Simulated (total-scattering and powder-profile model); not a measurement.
# What X-rays and neutrons weigh differently in Ti₂CrSe₄

Ti₂CrSe₄ in the monoclinic space group C2/m, with a = 13.515 Å, b = 3.582 Å, c = 6.395 Å and β = 116.0° (computed by DFT). Both functions were computed from this structure, cut at Q = 27 Å⁻¹.

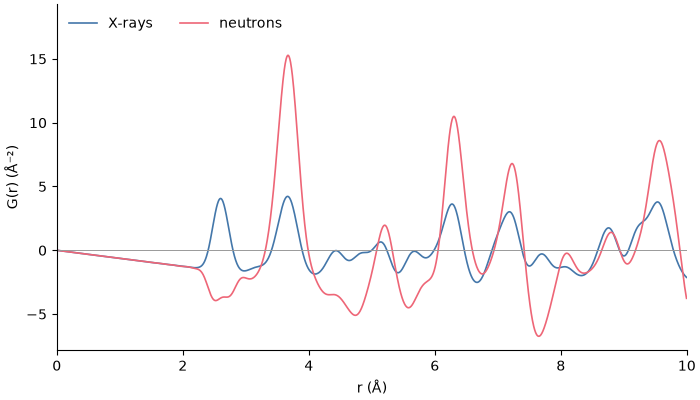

Every pair of atoms contributes at the same distance to both curves, but not with the same weight, since it counts by the product of what both atoms scatter. Ti–Se pairs, nearest at 2.53 Å, have a weight of 0.88 with X-rays and −1.64 with neutrons (1 would be a pair of average scatterers). With a negative weight such pairs lower the curve where they lie. X-rays weigh atoms by their electrons (Se 34, Cr 24 and Ti 22), neutrons by nuclear scattering lengths (Se 8.0 fm, Cr 3.6 fm and Ti −3.4 fm). The run says nothing on whether this crystal structure is the stable one.
